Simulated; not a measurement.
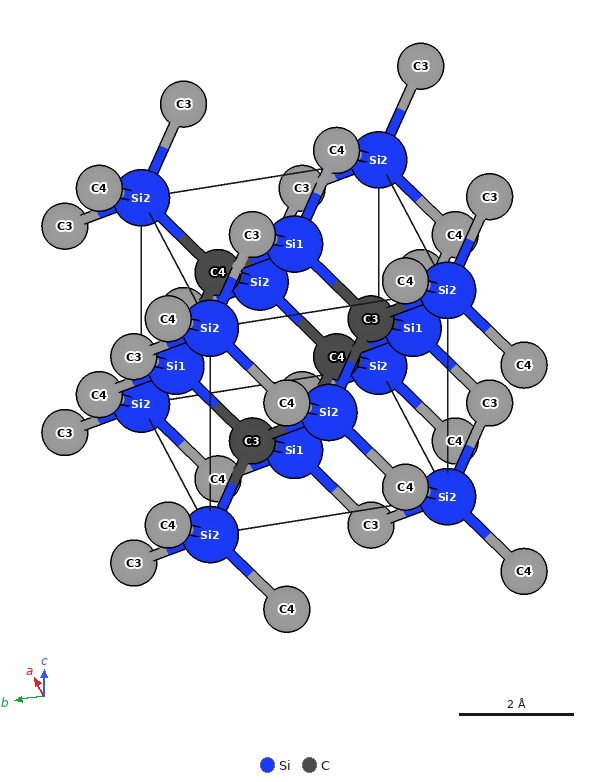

Figure 1. The structure (ball-and-stick view of the cell 2 times as large as that of the calculation, set on its symmetry axes, seen at an oblique angle; neighbours outside the cell are drawn fainter; atoms are numbered from 1 in the order of the input).

**Run report: SiC, single-point calculation**

System: SiC (4 atoms in the cell).
Method: DFT r2SCAN, scalar-relativistic, plane waves, PAW, no spin polarisation.

The structure derives from an entry of the Crystallography Open Database. It belongs to a series of runs on one base structure; here: the relaxed cell repeated 2 times. Figures and captions count atoms from 1; the log counts them from 0 in places.

### Log
```
Engine: dft, x86_64-unknown-linux-gnu
Pseudopotentials: kind: paw
Pseudopotential: Si, paw, valence charge 4, recommended cutoff 500 eV (meta_gga), Si.paw
Pseudopotential: C, paw, valence charge 4, recommended cutoff 500 eV (meta_gga), C.paw
Functional definition: r2SCAN
  parameter k0 = 0.174
  parameter k1 = 0.065
  parameter a1 = 4.9479
  exchange = r2scan_x(k0 = k0, k1 = k1, a1 = a1)
  correlation = r2scan_c
Crystal: 4 atoms, lattice volume = 41.335 Å³
Basis set: ecut = 500 eV, 1055 PW (Γ), exchange–correlation on 96×96×128 points (64 copies of the dense FFT grid, shifted against one another)
Bands: 12, of which v1, the nominal top of the filled ones, is band 8 counted from 1 (7 counted from 0)
Symmetry: 16 space group operations
Space group: F-43m (ITA 216), of the structure as read, at distance tolerance 3.5e-5 Å
k-points: 60 of 384 (time reversal used)
Non-local potential: Si, projectors of the file, l = 0: 2, l = 1: 2, l = 2: 2
Non-local potential: C, projectors of the file, l = 0: 2, l = 1: 2, l = 2: 1
PAW form: soft (Blöchl's): semilocal exchange-correlation on the pseudo side does not see the compensation charge
PAW frozen core: Si, regenerated for the run's functional (the file was generated under x = pbe(κ = 0.804, μ = 0.2195149727645171), c = pbe(β = 0.06672455060314922))
PAW frozen core: C, regenerated for the run's functional (the file was generated under x = pbe(κ = 0.804, μ = 0.2195149727645171), c = pbe(β = 0.06672455060314922))
PAW one-centre angular grid: Si, 302 points (default); XC on 160 Gauss nodes
PAW one-centre angular grid: C, 302 points (default); XC on 239 of its mesh's 2573 points in the sphere
Initial density: superposition of atomic densities (neutral atoms: chi_scale 0, normalization atom), corrected by the library's trained network
Initial wavefunctions: pseudopotential atomic-orbital guess
Functional: x = r2scan, c = r2scan; τ floored in thin density (d = 2e-4 eV/Å³)
SCF iter   1: F=—  HF=-1782.578604 eV  |F-HF|=—  |Δ(HF+E_count)|=         —  Δρ=5.84e-3  dr2=9.60e-3  dr2_τ=3.90e-1  ethr=1.77e-3  ⟨swp⟩=5.4  Hψ=4819  notcnv=0
preconditioner: auto → none  [insulator: Δε(μ)=1.660 eV  Ē_g=12.840 eV  σ=0.050 eV  W_gap=1.00  n_scr=6 (ndim 8)  ℏωp=23.1 eV  f_vac=0.000  D(μ)=0.00/eV (n_scr^D=0)  ε∞_Penn≈4.2]
SCF iter   2: F=—  HF=-1782.667385 eV  |F-HF|=—  |Δ(HF+E_count)|=   8.88e-2  Δρ=4.01e-3  dr2=3.55e-3  dr2_τ=7.26e-5  ethr=6.00e-5  ⟨swp⟩=2.0  Hψ=1926  notcnv=0
SCF iter   3: F=—  HF=-1782.667316 eV  |F-HF|=—  |Δ(HF+E_count)|=   6.84e-5  Δρ=9.74e-4  dr2=2.88e-4  dr2_τ=1.46e-5  ethr=2.22e-5  ⟨swp⟩=2.8  Hψ=1351  notcnv=0
SCF iter   4: F=—  HF=-1782.667385 eV  |F-HF|=—  |Δ(HF+E_count)|=   6.92e-5  Δρ=9.19e-5  dr2=1.60e-6  dr2_τ=3.09e-7  ethr=1.80e-6  ⟨swp⟩=2.7  Hψ=1170  notcnv=0
SCF iter   5: F=—  HF=-1782.667385 eV  |F-HF|=—  |Δ(HF+E_count)|=   1.72e-7  Δρ=5.66e-5  dr2=1.19e-6  dr2_τ=3.16e-8  ethr=1.00e-8  ⟨swp⟩=2.0  Hψ=1181  notcnv=0
SCF iter   6: F=-1782.667385 eV  HF=-1782.667385 eV  |F-HF|=1.70e-9  |Δ(HF+E_count)|=   5.48e-8  Δρ=1.47e-5  dr2=6.72e-8  dr2_τ=6.62e-10  ethr=6.25e-10  ⟨swp⟩=6.3  Hψ=4535  notcnv=0
SCF 1 converged in 6 iterations: F = -1782.667385 eV  dr2 = 6.72e-8
  greatest PAW one-centre occupation: 0.659 electrons in one spin orbital (limit 2), on the C atom at site 3 (counted from 0), in its partial waves of l = 0
```

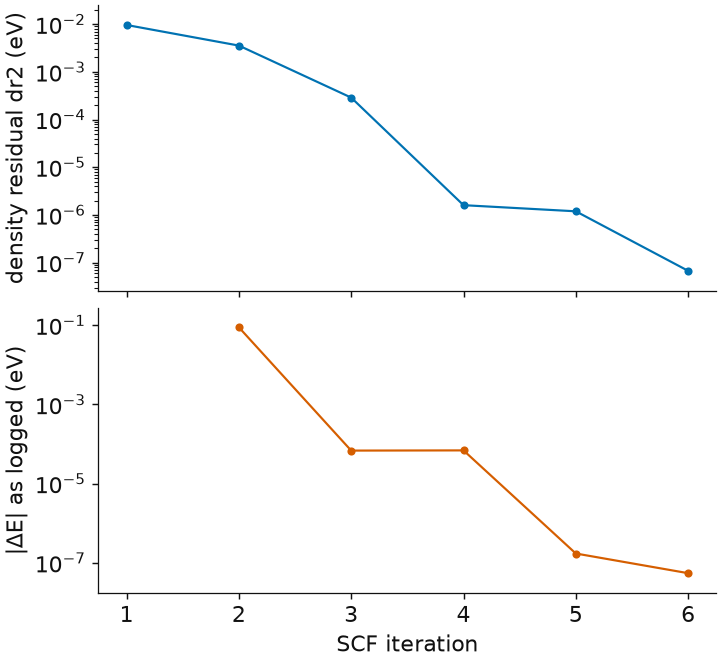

Figure 2. Convergence of the self-consistent field: density residual dr2 and size of the energy change against the SCF iteration. The residual falls at every step.

```
SCF converged after 6 iterations
Free energy (F): -1782.667385 eV
Harris-Foulkes:  -1782.667385 eV  (|F-HF|=1.70e-9)
Internal energy: -1782.667385 eV  (E = F + TS)
E sigma→0 (E₀):  -1782.667385 eV
Fermi energy:    10.232866 eV
--- Per-component energies (eV) ---
  E_band       = 51.127321
  E_kinetic    = 272.079379
  E_local      = -207.110762  (includes V_loc(G=0)·N_el)
  E_nonlocal   = 100.741859
  E_hartree    = 64.920008
  E_xc         = -202.717032
  E_vxc        = -237.275728  (∫ρ·V_xc dr)
  E_paw        = -1240.587300  (= ΣΔE_a)
  E_vpaw       = -18.287220  (= ΣTr[D̂ρ^β])
  E_aug_tail   = 0.000016  (compensation charges beyond the density's cutoff)
  E_vtau       = 11.137441  (kinetic-family band-sum trace: ∫τ·v_τ [+ j·A + Jᵃ·Aᵃ] dr)
  E_ewald      = -569.791141
  E_core_change = -0.202413  (= ΣΔE_core)
  E_smearing   = -0.000000  (= −TS)
  E_closure    = -0.000000  (closes the sum)
  Σ components = -1782.667385   (vs F -1782.667385, Δ=0.00e0)
--- Forces (eV/Å), atoms counted from 1 ---
  atom   1  Si     0.00000000     0.00000000    -0.00000000
  atom   2  Si    -0.00000000     0.00000000    -0.00000000
  atom   3  C     -0.00000000     0.00000000     0.00000000
  atom   4  C     -0.00000000     0.00000000     0.00000000
  max |Σ_I F_I| component: 1.39e-16 eV/Å
--- Stress (GPa, compression-positive) ---
       -0.008970       0.000000       0.000000
        0.000000       0.015888       0.000000
        0.000000      -0.000000       0.015888
  P = ⅓ Tr σ = 0.0076 GPa (0.076 kbar)
--- Band table (eV; the first three rows and the last of 60) ---
  k-point 0: bands = ["-6.8135", "-1.7184", "1.3191", "6.0419", "6.0419", "9.3763", "9.3763", "9.3763", "11.0895", "14.1998", "16.1926", "17.2352"]
  k-point 1: bands = ["-6.6256", "-2.5752", "2.3169", "6.1968", "6.1968", "8.8100", "9.0225", "9.0225", "11.4321", "14.4243", "16.5302", "16.9270"]
  k-point 2: bands = ["-6.0677", "-3.9488", "4.0794", "6.6493", "6.6493", "7.4959", "8.2208", "8.2208", "12.4321", "15.1106", "15.4526", "17.3444"]
  k-point 59: bands = ["-1.5013", "-1.5013", "2.1349", "2.1349", "4.1962", "4.1962", "4.5622", "4.5622", "15.0950", "15.0950", "19.4975", "19.4975"]
```

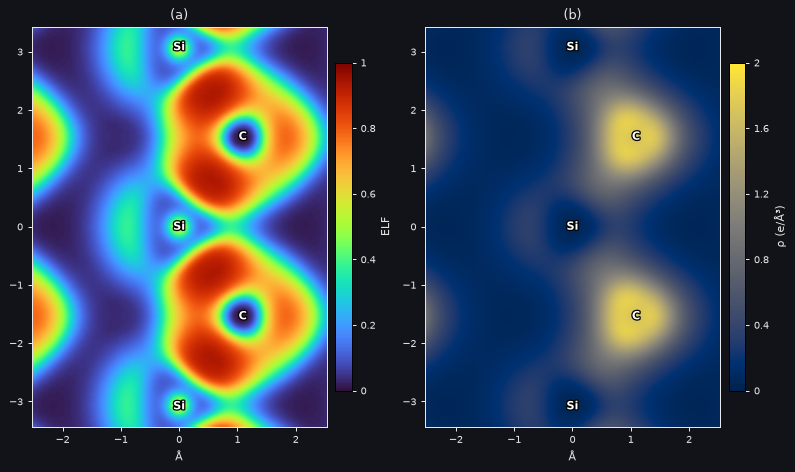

Figure 3. (a) electron localisation function; (b) valence electron density on the (101) plane of the conventional cell. Si–C (1.89 Å): ρ is about 0.9 e/Å³ halfway; the ELF peaks at about 0.95 between the atoms (a covalent bond). Away from the nuclei the density in this plane falls to 0.05 e/Å³ at its lowest. In a PAW calculation such maps are meaningful between the atoms, not at the nuclei.

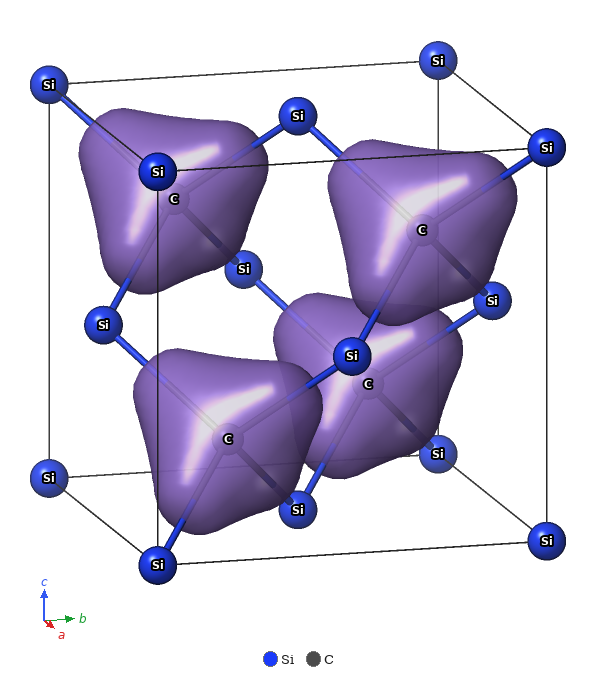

Figure 4. Isosurface of the valence pseudo-density at 0.6 e/Å³ (purple), seen slightly off an axis. Sticks mark near contacts. The outline is the cell set on symmetry axes. At this value the density breaks into separate islands; it holds about 45 % of the electrons treated as valence. On the grid the lowest density along these lines, outside the cores, is 0.71 e/Å³ (Si–C, 1.89 Å).

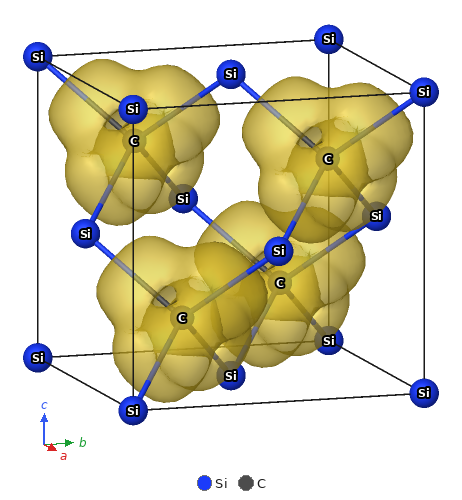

Figure 5. Isosurface of the electron localisation function at 0.7 (yellow), seen slightly off an axis. Core shells and regions of very low density are left out. Sticks mark near contacts. The outline is the cell set on symmetry axes. Profiles from the grid: Si–C (1.89 Å): the ELF peaks at about 0.95 between the atoms (a shared electron pair).

This output came from the following input.

### The input
```yaml
crystal:
  lattice:
    - [0.0, -2.178144982, -2.178144982]
    - [0.0, 2.178144982, -2.178144982]
    - [4.356289964, 0.0, 0.0]
  atoms:
    - { symbol: Si, position: [0.5, 0.5, 0.5] }
    - { symbol: Si, position: [0.0, 0.0, 0.0] }
    - { symbol: C, position: [0.0, 0.5, 0.25] }
    - { symbol: C, position: [0.5, 0.0, 0.75] }
basis:
  ecutwfc: 500
kpoints:
  mp_grid: { grid: [8, 8, 6] }
hamiltonian:
  xc: r2scan
scf:
  occupations: { method: gaussian, width: 0.05 }
output:
  forces: true
  stress: true
  eigenvalues: true
  write_density: true
  write_potential: true
  elf: true
  volumetric_format: npy
```

Command:
```bash
dft run input.yaml --threads 1 --pin off --max-ram 2560MiB --backend cpu --events-out ev --progress --plain --runs-dir out
```

### Results in brief

```json
{"quantity": "outcome", "value": "converged"}
{"quantity": "space group (tolerance 0.01 Å)", "value": "F-43m (216)"}
{"quantity": "electrons treated", "value": "16"}
{"quantity": "free energy", "value": "−1782.6674 eV"}
{"quantity": "Fermi energy", "value": "10.233 eV"}
{"quantity": "gap on the k-point mesh", "value": "1.71 eV"}
{"quantity": "pressure", "value": "0.01 GPa"}
{"quantity": "largest force (length of the vector)", "value": "under 0.001 eV/Å"}
{"quantity": "hardware", "value": "1 thread of Intel Xeon @ 2.50GHz (Skylake/Cascade Lake), 189 GiB of memory available, shared host"}
{"quantity": "wall time", "value": "18 s"}
{"quantity": "peak memory", "value": "0.43 GiB"}
```
